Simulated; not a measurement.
# Sr_i in SrAl₂S₄: formation energy and charge states

A Sr interstitial, placed in a void with 6 neighbours (Sr_i) in SrAl₂S₄ (Cccm), in a supercell of 56 atoms. The total energies were computed with LDA, at geometries from PBEsol. Formation energies are given with chemical potentials of the pure elements. For Sr this is the Sr-rich limit, where the defect costs the least; other conditions shift all charge states alike. Each straight piece belongs to one charge state, whose charge is the slope; dots mark the transition levels.

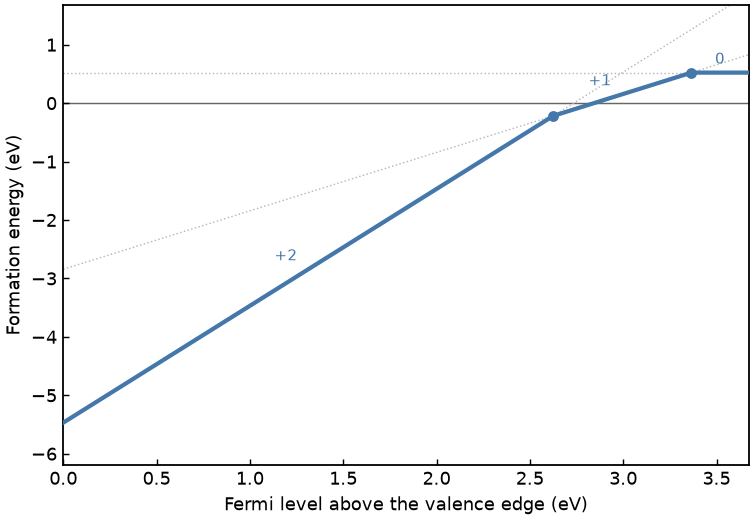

From the valence edge to the conduction edge the lowest charge state goes +2 → +1 → 0. The transition levels are ε(+2/+1) = 2.63 eV and ε(+1/0) = 3.37 eV above the valence edge. The formation energy is negative below about 2.8 eV; the crystal would take up the defect until the Fermi level leaves that range.

Charge states from +2 to −1 were run. In charge state −1 carriers would sit in a band of the host, so it is left out. Only this site was run; in some charge states another one may be lower. Charged states carry corrections for the periodic images and the potential's zero, of up to 1.42 eV. The gap of 3.67 eV is that of LDA, which is as a rule too small; with a hybrid functional levels can move by an eV or more too. Whether SrAl₂S₄ takes this structure at room conditions isn't tested here.

Measured cost of this study's runs, whether or not they are used above, all on 4 threads of Arm Neoverse V1, shared host:

| run | level | formula | atoms | charge | k-mesh | cutoff | wall time |
| --- | --- | --- | --- | --- | --- | --- | --- |
| SCF and fields at the nuclei | LDA, spin-polarised | Sr9Al16S32 | 57 | -1 | 1×1×1 | 420 eV | 54 s |
| SCF | LDA | Sr9Al16S32 | 57 | 0 | 1×1×1 | 420 eV | 24 s |
| SCF and fields at the nuclei | LDA, spin-polarised | Sr9Al16S32 | 57 | +1 | 1×1×1 | 420 eV | 57 s |
| SCF | LDA | Sr9Al16S32 | 57 | +2 | 1×1×1 | 420 eV | 21 s |
| SCF and fields at the nuclei | LDA, spin-polarised | Sr9Al16S32 | 57 | 0 | 1×1×1 | 420 eV | 63 s |
| SCF | LDA | SrAl2S4 | 28 | 0 | 1×1×2 | 420 eV | 6.4 s |
| SCF and bands | LDA | SrAl2S4 | 14 | 0 | 6×6×3 | 420 eV | 1.8 min |
| place-levels (post-processing) | LDA | Sr9Al16S32 | 57 | 0 | – | – | 0.32 s |

Each time is that of one step. Some steps read the files of earlier runs, which need not all be listed here.
